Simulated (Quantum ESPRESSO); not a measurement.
# How the atoms sit in ZrW₂

ZrW₂ in the cubic space group Fd3̄m; a = 7.580 Å. Cell and atoms were relaxed with PBEsol in Quantum ESPRESSO.

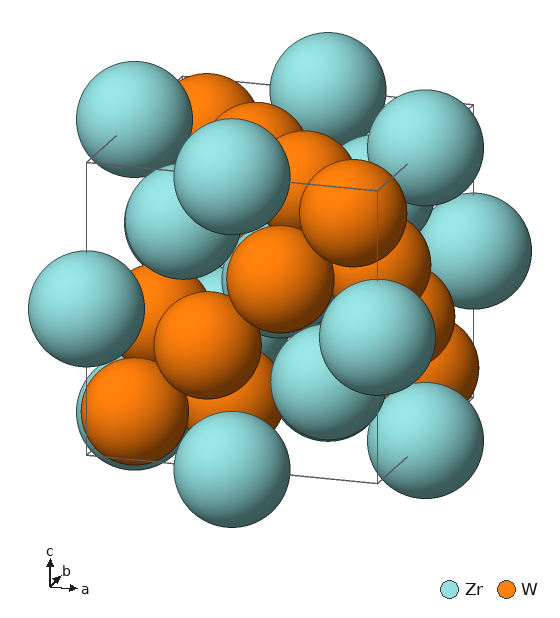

Balls are drawn so that nearest neighbours touch.

Each Zr has twelve W and four Zr neighbours, twelve at 3.14 Å and four at 3.28 Å. Each W has six W neighbours, 2.68 Å away.

The conventional cell holds 8 formula units in 435.4 Å³, which makes a density of 14.00 g/cm³.

The run (Quantum ESPRESSO's pw.x, cell relaxation, PBEsol, ZrW2, 6 atoms, k-mesh 6×6×6, cutoff 1006.8 eV) took 3.1 min on 4 MPI ranks of Arm Neoverse V1, shared host.

[This study's Quantum ESPRESSO runs used version 7.5.]
